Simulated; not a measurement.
# P2F (quartet): wB97M-V, B2PLYP, PBE-QIDH, RPA-PBE over vertical spin and charge gaps and displaced geometries, cc-pVDZ

How well do these functionals follow the top wave-function level for P2F (quartet) over vertical spin and charge gaps and displaced geometries?

Method: cc-pVDZ, all electrons in the functionals, frozen cores in the correlation of double hybrids and RPA; program: unnamed code, Gaussian basis.

The runs, in order: wB97M-V, B2PLYP, PBE-QIDH, RPA-PBE, at charge 0, quartet; charge 0, doublet; charge 0, sextet; charge 1, triplet; charge 1, quintet; displaced geometry v1; displaced geometry v2 (not every functional at every point).

33 further runs of the same task are left out: 11 for a known fault of the program, 10 that didn't finish, 12 set aside as unsound or not needed.

## 1. What is computed

The geometry is a PBE0/def2-TZVP stationary point (not a proven minimum).

3 atoms, charge 0, spin multiplicity 4.

Atoms are counted from 1 here; the program's logs count them from 0.

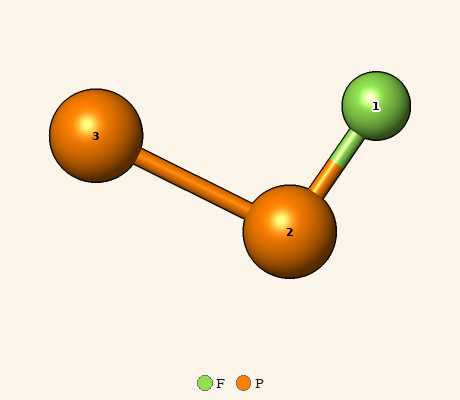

The geometry (fluorine green, phosphorus orange); atoms are numbered from 1 in the order of the file.

Coordinates:

```csv
atom,x (Å),y (Å),z (Å)
F1,0.0000,-0.7712,1.4069
P2,0.0000,0.6376,0.6343
P3,0.0000,-0.1646,-1.4973
```

No dispersion term is added; wB97M-V holds VV10 nonlocal correlation.

The geometry shown and the zero of energy belong to the point charge 0, quartet. The yardstick, UCCSDT(Q), and other wave-function levels (R restricted, U unrestricted, valence and pair active spaces) come from earlier runs.

## 2. wB97M-V, charge 0, quartet

Input file in.yaml:

```yaml
crystal:
  periodic: [false, false, false]
  atoms:
    - {symbol: F, position_ang: [0.000000, -0.771205, 1.406859]}
    - {symbol: P, position_ang: [0.000000, 0.637627, 0.634340]}
    - {symbol: P, position_ang: [0.000000, -0.164593, -1.497266]}
basis:
  gaussian: {orbitals: cc-pVDZ}
magnetization: {spin_polarized: true, initial_magnetization: 3}
hamiltonian: {xc: {name: wB97M-V}}
output: {forces: true, orbitals: {seedname: orbitals}}
```

Command:

```
$ dft run in.yaml --threads 1 --pin off --events-out ev --progress --plain --max-ram 2393MiB
```

The log of the run, cut to the lines that bear on the results:

```text
Functional definition: wB97M-V
  name "wB97M-V"
  cite "Mardirossian & Head-Gordon, J. Chem. Phys. 144, 214110 (2016) doi:10.1063/1.4952647"
  cite "Becke, J. Chem. Phys. 107, 8554 (1997) doi:10.1063/1.475007"
  cite "Vydrov & Van Voorhis, J. Chem. Phys. 133, 244103 (2010) doi:10.1063/1.3521275"
  # Of w^i u^j: cxij and so on, Table III.
[...]
  gx(w, u) = 1 - cx + cx01*u + cx10*w
  gss(w, u) = css00 + css04*u^4 + css10*w + css20*w^2 + css43*w^4*u^3
  gos(w, u) = cos00 + cos10*w + (cos20 + cos21*u)*w^2 + (cos60 + cos61*u)*w^6
[...]
      + integral(e_c_pw_mod_opposite_spin*gos(b97_w_opposite, b97_u_opposite)) + vv10(b, c)
515 factors; integrals over basis functions are off by at most 1.1e-3 eV
125 factors; integrals over basis functions are off by at most 1.1e-5 eV
[...]
mean field -21290.10230034 eV, -782.3968285880 hartree, gradient 4.9e-5 eV, S^2 3.755114; 1 other end points of the search recorded, 0 dependent functions left out
[...]
reference -21290.10232658 eV, -782.3968295522 hartree; 21, 18 occupied and 29, 32 virtual orbitals, 515 factors
Total energy: -21290.10232658 eV, -782.3968295522 hartree
Atom 0 at     0.000000    -0.771205     1.406859 Å, force     0.000000    -1.372159     0.703490 eV/Å
Atom 1 at     0.000000     0.637627     0.634340 Å, force    -0.000000     1.481526    -0.498801 eV/Å
Atom 2 at     0.000000    -0.164593    -1.497266 Å, force     0.000000    -0.109366    -0.204689 eV/Å
Dipole moment:    -0.000000     0.161140    -0.104183 e Å
```

Wall time 17 s (1 thread of Intel Xeon at 2.50GHz, shared host).

From the report: ⟨S²⟩ of the determinant 3.755 (pure quartet: 3.75).

## 3. wB97M-V, charge 0, doublet

Edit in.yaml of step 2 so:

```diff
@@ -8,4 +8,4 @@
   gaussian: {orbitals: cc-pVDZ}
-magnetization: {spin_polarized: true, initial_magnetization: 3}
+magnetization: {spin_polarized: true, initial_magnetization: 1}
 hamiltonian: {xc: {name: wB97M-V}}
-output: {forces: true, orbitals: {seedname: orbitals}}
+output: {orbitals: {seedname: orbitals}}
```

The command is unchanged.

The log of the run, cut to the lines that bear on the results:

```text
Functional definition: wB97M-V
  name "wB97M-V"
  cite "Mardirossian & Head-Gordon, J. Chem. Phys. 144, 214110 (2016) doi:10.1063/1.4952647"
  cite "Becke, J. Chem. Phys. 107, 8554 (1997) doi:10.1063/1.475007"
  cite "Vydrov & Van Voorhis, J. Chem. Phys. 133, 244103 (2010) doi:10.1063/1.3521275"
  # Of w^i u^j: cxij and so on, Table III.
[...]
  gx(w, u) = 1 - cx + cx01*u + cx10*w
  gss(w, u) = css00 + css04*u^4 + css10*w + css20*w^2 + css43*w^4*u^3
  gos(w, u) = cos00 + cos10*w + (cos20 + cos21*u)*w^2 + (cos60 + cos61*u)*w^6
[...]
      + integral(e_c_pw_mod_opposite_spin*gos(b97_w_opposite, b97_u_opposite)) + vv10(b, c)
515 factors; integrals over basis functions are off by at most 1.1e-3 eV
125 factors; integrals over basis functions are off by at most 1.1e-5 eV
[...]
mean field -21291.16927770 eV, -782.4360392827 hartree, gradient 4.0e-5 eV, S^2 1.044018; 2 other end points of the search recorded, 0 dependent functions left out
reference -21291.16930431 eV, -782.4360402603 hartree; 20, 19 occupied and 30, 31 virtual orbitals, 515 factors
Total energy: -21291.16930431 eV, -782.4360402603 hartree
```

Run time: 23 s. Hardware: 1 thread of Intel Xeon at 2.50GHz, shared host.

From the report: ⟨S²⟩ of the determinant 1.044 (pure doublet: 0.75).

From charge 0, quartet: -24.6 kcal/mol.

## 4. wB97M-V, charge 0, sextet

Edit in.yaml of step 3 so:

```diff
@@ -8,4 +8,4 @@
   gaussian: {orbitals: cc-pVDZ}
-magnetization: {spin_polarized: true, initial_magnetization: 1}
+magnetization: {spin_polarized: true, initial_magnetization: 5}
 hamiltonian: {xc: {name: wB97M-V}}
-output: {orbitals: {seedname: orbitals}}
+output: {forces: true, orbitals: {seedname: orbitals}}
```

Launched as before.

The log of the run, cut to the lines that bear on the results:

```text
Functional definition: wB97M-V
  name "wB97M-V"
  cite "Mardirossian & Head-Gordon, J. Chem. Phys. 144, 214110 (2016) doi:10.1063/1.4952647"
  cite "Becke, J. Chem. Phys. 107, 8554 (1997) doi:10.1063/1.475007"
  cite "Vydrov & Van Voorhis, J. Chem. Phys. 133, 244103 (2010) doi:10.1063/1.3521275"
  # Of w^i u^j: cxij and so on, Table III.
[...]
  gx(w, u) = 1 - cx + cx01*u + cx10*w
  gss(w, u) = css00 + css04*u^4 + css10*w + css20*w^2 + css43*w^4*u^3
  gos(w, u) = cos00 + cos10*w + (cos20 + cos21*u)*w^2 + (cos60 + cos61*u)*w^6
[...]
      + integral(e_c_pw_mod_opposite_spin*gos(b97_w_opposite, b97_u_opposite)) + vv10(b, c)
516 factors; integrals over basis functions are off by at most 1.1e-3 eV
125 factors; integrals over basis functions are off by at most 1.1e-5 eV
[...]
mean field -21285.58874719 eV, -782.2309585691 hartree, gradient 2.0e-5 eV, S^2 8.751874; 2 other end points of the search recorded, 0 dependent functions left out
[...]
reference -21285.58877313 eV, -782.2309595223 hartree; 22, 17 occupied and 28, 33 virtual orbitals, 516 factors
Total energy: -21285.58877313 eV, -782.2309595223 hartree
Atom 0 at     0.000000    -0.771205     1.406859 Å, force     0.000000    -1.648333    -0.303990 eV/Å
Atom 1 at     0.000000     0.637627     0.634340 Å, force    -0.000000     4.455455     5.641728 eV/Å
Atom 2 at     0.000000    -0.164593    -1.497266 Å, force     0.000000    -2.807122    -5.337738 eV/Å
Dipole moment:    -0.000000     0.165889    -0.181489 e Å
```

It took 21 s on 1 thread of Intel Xeon at 2.50GHz, shared host.

From the report: ⟨S²⟩ of the determinant 8.752 (pure sextet: 8.75).

From charge 0, quartet: +104.1 kcal/mol.

## 5. wB97M-V, charge 1, triplet

Edit in.yaml of step 4 so:

```diff
@@ -8,4 +8,5 @@
   gaussian: {orbitals: cc-pVDZ}
-magnetization: {spin_polarized: true, initial_magnetization: 5}
+total_charge: 1
+magnetization: {spin_polarized: true, initial_magnetization: 2}
 hamiltonian: {xc: {name: wB97M-V}}
-output: {forces: true, orbitals: {seedname: orbitals}}
+output: {orbitals: {seedname: orbitals}}
```

Launched as before.

The log of the run, cut to the lines that bear on the results:

```text
Functional definition: wB97M-V
  name "wB97M-V"
  cite "Mardirossian & Head-Gordon, J. Chem. Phys. 144, 214110 (2016) doi:10.1063/1.4952647"
  cite "Becke, J. Chem. Phys. 107, 8554 (1997) doi:10.1063/1.475007"
  cite "Vydrov & Van Voorhis, J. Chem. Phys. 133, 244103 (2010) doi:10.1063/1.3521275"
  # Of w^i u^j: cxij and so on, Table III.
[...]
  gx(w, u) = 1 - cx + cx01*u + cx10*w
  gss(w, u) = css00 + css04*u^4 + css10*w + css20*w^2 + css43*w^4*u^3
  gos(w, u) = cos00 + cos10*w + (cos20 + cos21*u)*w^2 + (cos60 + cos61*u)*w^6
[...]
      + integral(e_c_pw_mod_opposite_spin*gos(b97_w_opposite, b97_u_opposite)) + vv10(b, c)
515 factors; integrals over basis functions are off by at most 1.1e-3 eV
125 factors; integrals over basis functions are off by at most 1.1e-5 eV
[...]
mean field -21282.07391713 eV, -782.1017909466 hartree, gradient 4.4e-5 eV, S^2 2.004093; 1 other end points of the search recorded, 0 dependent functions left out
reference -21282.07394406 eV, -782.1017919362 hartree; 20, 18 occupied and 30, 32 virtual orbitals, 515 factors
Total energy: -21282.07394406 eV, -782.1017919362 hartree
```

It took 14 s on 1 thread of Intel Xeon at 2.50GHz, shared host.

From the report: ⟨S²⟩ of the determinant 2.004 (pure triplet: 2.00).

From charge 0, quartet: +185.1 kcal/mol.

## 6. wB97M-V, charge 1, quintet

Edit in.yaml of step 5 so:

```diff
@@ -9,4 +9,4 @@
 total_charge: 1
-magnetization: {spin_polarized: true, initial_magnetization: 2}
+magnetization: {spin_polarized: true, initial_magnetization: 4}
 hamiltonian: {xc: {name: wB97M-V}}
-output: {orbitals: {seedname: orbitals}}
+output: {forces: true, orbitals: {seedname: orbitals}}
```

Same command.

The log of the run, cut to the lines that bear on the results:

```text
Functional definition: wB97M-V
  name "wB97M-V"
  cite "Mardirossian & Head-Gordon, J. Chem. Phys. 144, 214110 (2016) doi:10.1063/1.4952647"
  cite "Becke, J. Chem. Phys. 107, 8554 (1997) doi:10.1063/1.475007"
  cite "Vydrov & Van Voorhis, J. Chem. Phys. 133, 244103 (2010) doi:10.1063/1.3521275"
  # Of w^i u^j: cxij and so on, Table III.
[...]
  gx(w, u) = 1 - cx + cx01*u + cx10*w
  gss(w, u) = css00 + css04*u^4 + css10*w + css20*w^2 + css43*w^4*u^3
  gos(w, u) = cos00 + cos10*w + (cos20 + cos21*u)*w^2 + (cos60 + cos61*u)*w^6
[...]
      + integral(e_c_pw_mod_opposite_spin*gos(b97_w_opposite, b97_u_opposite)) + vv10(b, c)
515 factors; integrals over basis functions are off by at most 1.1e-3 eV
125 factors; integrals over basis functions are off by at most 1.1e-5 eV
[...]
mean field -21280.48745558 eV, -782.0434895600 hartree, gradient 5.0e-5 eV, S^2 6.005514; 0 other end points of the search recorded, 0 dependent functions left out
[...]
reference -21280.48748203 eV, -782.0434905320 hartree; 21, 17 occupied and 29, 33 virtual orbitals, 515 factors
Total energy: -21280.48748203 eV, -782.0434905320 hartree
Atom 0 at     0.000000    -0.771205     1.406859 Å, force     0.000000     0.418627    -0.136056 eV/Å
Atom 1 at     0.000000     0.637627     0.634340 Å, force    -0.000000     0.087644     1.645468 eV/Å
Atom 2 at     0.000000    -0.164593    -1.497266 Å, force     0.000000    -0.506271    -1.509412 eV/Å
Dipole moment:    -0.000000     0.366573    -0.424276 e Å
```

Wall time 19 s (1 thread of Intel Xeon at 2.50GHz, shared host).

From the report: ⟨S²⟩ of the determinant 6.006 (pure quintet: 6.00).

From charge 0, quartet: +221.7 kcal/mol.

## 7. wB97M-V, displaced geometry v1

Input file in.yaml:

```yaml
crystal:
  periodic: [false, false, false]
  atoms:
    - {symbol: F, position_ang: [-0.017716, -0.781546, 1.431700]}
    - {symbol: P, position_ang: [-0.018549, 0.611144, 0.648028]}
    - {symbol: P, position_ang: [0.029415, -0.131766, -1.526191]}
basis:
  gaussian: {orbitals: cc-pVDZ}
magnetization: {spin_polarized: true, initial_magnetization: 3}
hamiltonian: {xc: {name: wB97M-V}}
output: {orbitals: {seedname: orbitals}}
```

Launched as before.

The log of the run, cut to the lines that bear on the results:

```text
Functional definition: wB97M-V
  name "wB97M-V"
  cite "Mardirossian & Head-Gordon, J. Chem. Phys. 144, 214110 (2016) doi:10.1063/1.4952647"
  cite "Becke, J. Chem. Phys. 107, 8554 (1997) doi:10.1063/1.475007"
  cite "Vydrov & Van Voorhis, J. Chem. Phys. 133, 244103 (2010) doi:10.1063/1.3521275"
  # Of w^i u^j: cxij and so on, Table III.
[...]
  gx(w, u) = 1 - cx + cx01*u + cx10*w
  gss(w, u) = css00 + css04*u^4 + css10*w + css20*w^2 + css43*w^4*u^3
  gos(w, u) = cos00 + cos10*w + (cos20 + cos21*u)*w^2 + (cos60 + cos61*u)*w^6
[...]
      + integral(e_c_pw_mod_opposite_spin*gos(b97_w_opposite, b97_u_opposite)) + vv10(b, c)
515 factors; integrals over basis functions are off by at most 1.1e-3 eV
125 factors; integrals over basis functions are off by at most 1.1e-5 eV
[...]
mean field -21290.08417829 eV, -782.3961626148 hartree, gradient 5.2e-5 eV, S^2 3.755241; 1 other end points of the search recorded, 0 dependent functions left out
reference -21290.08420460 eV, -782.3961635815 hartree; 21, 18 occupied and 29, 32 virtual orbitals, 515 factors
Total energy: -21290.08420460 eV, -782.3961635815 hartree
```

Wall time 19 s (1 thread of Intel Xeon at 2.50GHz, shared host).

From the report: ⟨S²⟩ of the determinant 3.755 (pure quartet: 3.75).

From charge 0, quartet: +0.4 kcal/mol.

## 8. wB97M-V, displaced geometry v2

Input file in.yaml:

```yaml
crystal:
  periodic: [false, false, false]
  atoms:
    - {symbol: F, position_ang: [0.096859, -0.765206, 1.401116]}
    - {symbol: P, position_ang: [-0.068015, 0.652000, 0.640191]}
    - {symbol: P, position_ang: [0.008605, -0.182644, -1.499595]}
basis:
  gaussian: {orbitals: cc-pVDZ}
magnetization: {spin_polarized: true, initial_magnetization: 3}
hamiltonian: {xc: {name: wB97M-V}}
output: {orbitals: {seedname: orbitals}}
```

Same command.

The log of the run, cut to the lines that bear on the results:

```text
Functional definition: wB97M-V
  name "wB97M-V"
  cite "Mardirossian & Head-Gordon, J. Chem. Phys. 144, 214110 (2016) doi:10.1063/1.4952647"
  cite "Becke, J. Chem. Phys. 107, 8554 (1997) doi:10.1063/1.475007"
  cite "Vydrov & Van Voorhis, J. Chem. Phys. 133, 244103 (2010) doi:10.1063/1.3521275"
  # Of w^i u^j: cxij and so on, Table III.
[...]
  gx(w, u) = 1 - cx + cx01*u + cx10*w
  gss(w, u) = css00 + css04*u^4 + css10*w + css20*w^2 + css43*w^4*u^3
  gos(w, u) = cos00 + cos10*w + (cos20 + cos21*u)*w^2 + (cos60 + cos61*u)*w^6
[...]
      + integral(e_c_pw_mod_opposite_spin*gos(b97_w_opposite, b97_u_opposite)) + vv10(b, c)
516 factors; integrals over basis functions are off by at most 1.1e-3 eV
126 factors; integrals over basis functions are off by at most 9.9e-6 eV
[...]
mean field -21290.11924751 eV, -782.3974513850 hartree, gradient 6.3e-5 eV, S^2 3.755151; 1 other end points of the search recorded, 0 dependent functions left out
reference -21290.11927378 eV, -782.3974523501 hartree; 21, 18 occupied and 29, 32 virtual orbitals, 516 factors
Total energy: -21290.11927378 eV, -782.3974523501 hartree
```

It took 16 s on 1 thread of Intel Xeon at 2.50GHz, shared host.

From the report: ⟨S²⟩ of the determinant 3.755 (pure quartet: 3.75).

From charge 0, quartet: -0.4 kcal/mol.

## 9. B2PLYP, charge 0, quartet

Input file in.yaml:

```yaml
crystal:
  periodic: [false, false, false]
  atoms:
    - {symbol: F, position_ang: [0.000000, -0.771205, 1.406859]}
    - {symbol: P, position_ang: [0.000000, 0.637627, 0.634340]}
    - {symbol: P, position_ang: [0.000000, -0.164593, -1.497266]}
basis:
  gaussian: {orbitals: cc-pVDZ}
magnetization: {spin_polarized: true, initial_magnetization: 3}
hamiltonian: {xc: {name: B2PLYP}}
correlation: {electrons: outside_noble_gas}
```

Launched as before.

The log of the run, cut to the lines that bear on the results:

```text
Functional definition: B2PLYP
  name "B2PLYP"
  cite "Grimme, J. Chem. Phys. 124, 034108 (2006) doi:10.1063/1.2148954"
  cite "Becke, Phys. Rev. A 38, 3098 (1988) doi:10.1103/PhysRevA.38.3098"
  cite "Lee, Yang & Parr, Phys. Rev. B 37, 785 (1988) doi:10.1103/PhysRevB.37.785"
[...]
515 factors; integrals over basis functions are off by at most 1.1e-3 eV
[...]
mean field -21279.64592286 eV, -782.0125638029 hartree, gradient 2.2e-6 eV, S^2 3.767877; 2 other end points of the search recorded, 0 dependent functions left out
11 core orbitals not correlated: weight in the atoms' cores, before any rotation towards them, 1.000 or more for the frozen orbitals, at most 0.000 for the correlated occupied ones
reference -21279.64604933 eV, -782.0125684508 hartree; 10, 7 occupied and 29, 32 virtual orbitals, 515 factors
second order -11.71749047 eV of doubles, -0.00000000 eV of singles
Total energy: -21282.80977176 eV, -782.1288331056 hartree
```

Wall time 6 s (1 thread of Intel Xeon at 2.50GHz, shared host).

From the report: ⟨S²⟩ of the determinant 3.768 (pure quartet: 3.75).

## 10. B2PLYP, charge 0, doublet

Edit in.yaml of step 9 so:

```diff
@@ -8,3 +8,3 @@
   gaussian: {orbitals: cc-pVDZ}
-magnetization: {spin_polarized: true, initial_magnetization: 3}
+magnetization: {spin_polarized: true, initial_magnetization: 1}
 hamiltonian: {xc: {name: B2PLYP}}
```

Launched as before.

The log of the run, cut to the lines that bear on the results:

```text
Functional definition: B2PLYP
  name "B2PLYP"
  cite "Grimme, J. Chem. Phys. 124, 034108 (2006) doi:10.1063/1.2148954"
  cite "Becke, Phys. Rev. A 38, 3098 (1988) doi:10.1103/PhysRevA.38.3098"
  cite "Lee, Yang & Parr, Phys. Rev. B 37, 785 (1988) doi:10.1103/PhysRevB.37.785"
[...]
515 factors; integrals over basis functions are off by at most 1.1e-3 eV
[...]
mean field -21280.45695697 eV, -782.0423687570 hartree, gradient 5.0e-6 eV, S^2 1.343180; 4 other end points of the search recorded, 0 dependent functions left out
11 core orbitals not correlated: weight in the atoms' cores, before any rotation towards them, 1.000 or more for the frozen orbitals, at most 0.000 for the correlated occupied ones
reference -21280.45708143 eV, -782.0423733308 hartree; 9, 8 occupied and 30, 31 virtual orbitals, 515 factors
second order -12.38867774 eV of doubles, -0.00000000 eV of singles
Total energy: -21283.80202442 eV, -782.1652977184 hartree
```

Run time: 20 s. Hardware: 1 thread of Intel Xeon at 2.50GHz, shared host.

From the report: ⟨S²⟩ of the determinant 1.343 (pure doublet: 0.75). The determinant is far from a pure spin state, so its energy mixes those of several spin states (harmless only where they are near-degenerate, as at dissociation).

From charge 0, quartet: -22.9 kcal/mol.

## 11. B2PLYP, charge 0, sextet

Edit in.yaml of step 10 so:

```diff
@@ -8,3 +8,3 @@
   gaussian: {orbitals: cc-pVDZ}
-magnetization: {spin_polarized: true, initial_magnetization: 1}
+magnetization: {spin_polarized: true, initial_magnetization: 5}
 hamiltonian: {xc: {name: B2PLYP}}
```

Launched as before.

The log of the run, cut to the lines that bear on the results:

```text
Functional definition: B2PLYP
  name "B2PLYP"
  cite "Grimme, J. Chem. Phys. 124, 034108 (2006) doi:10.1063/1.2148954"
  cite "Becke, Phys. Rev. A 38, 3098 (1988) doi:10.1103/PhysRevA.38.3098"
  cite "Lee, Yang & Parr, Phys. Rev. B 37, 785 (1988) doi:10.1103/PhysRevB.37.785"
[...]
516 factors; integrals over basis functions are off by at most 1.1e-3 eV
[...]
mean field -21275.31481229 eV, -781.8533984255 hartree, gradient 2.3e-6 eV, S^2 8.754201; 2 other end points of the search recorded, 0 dependent functions left out
11 core orbitals not correlated: weight in the atoms' cores, before any rotation towards them, 1.000 or more for the frozen orbitals, at most 0.000 for the correlated occupied ones
reference -21275.31493698 eV, -781.8534030077 hartree; 11, 6 occupied and 28, 33 virtual orbitals, 516 factors
second order -11.59127432 eV of doubles, -0.00000000 eV of singles
Total energy: -21278.44458105 eV, -781.9684153057 hartree
```

Wall time 6 s (1 thread of Intel Xeon at 2.50GHz, shared host).

From the report: ⟨S²⟩ of the determinant 8.754 (pure sextet: 8.75).

From charge 0, quartet: +100.7 kcal/mol.

## 12. B2PLYP, charge 1, triplet

Edit in.yaml of step 11 so:

```diff
@@ -8,3 +8,4 @@
   gaussian: {orbitals: cc-pVDZ}
-magnetization: {spin_polarized: true, initial_magnetization: 5}
+total_charge: 1
+magnetization: {spin_polarized: true, initial_magnetization: 2}
 hamiltonian: {xc: {name: B2PLYP}}
```

The command is unchanged.

The log of the run, cut to the lines that bear on the results:

```text
Functional definition: B2PLYP
  name "B2PLYP"
  cite "Grimme, J. Chem. Phys. 124, 034108 (2006) doi:10.1063/1.2148954"
  cite "Becke, Phys. Rev. A 38, 3098 (1988) doi:10.1103/PhysRevA.38.3098"
  cite "Lee, Yang & Parr, Phys. Rev. B 37, 785 (1988) doi:10.1103/PhysRevB.37.785"
[...]
515 factors; integrals over basis functions are off by at most 1.1e-3 eV
[...]
mean field -21271.35979994 eV, -781.7080544022 hartree, gradient 3.8e-6 eV, S^2 2.008805; 6 other end points of the search recorded, 0 dependent functions left out
11 core orbitals not correlated: weight in the atoms' cores, before any rotation towards them, 1.000 or more for the frozen orbitals, at most 0.000 for the correlated occupied ones
reference -21271.35991239 eV, -781.7080585347 hartree; 9, 7 occupied and 30, 32 virtual orbitals, 515 factors
second order -12.45403518 eV of doubles, -0.00000000 eV of singles
Total energy: -21274.72250189 eV, -781.8316314196 hartree
```

Wall time 11 s (1 thread of Intel Xeon at 2.50GHz, shared host).

From the report: ⟨S²⟩ of the determinant 2.009 (pure triplet: 2.00).

From charge 0, quartet: +186.5 kcal/mol.

[end of part 1 of 2]
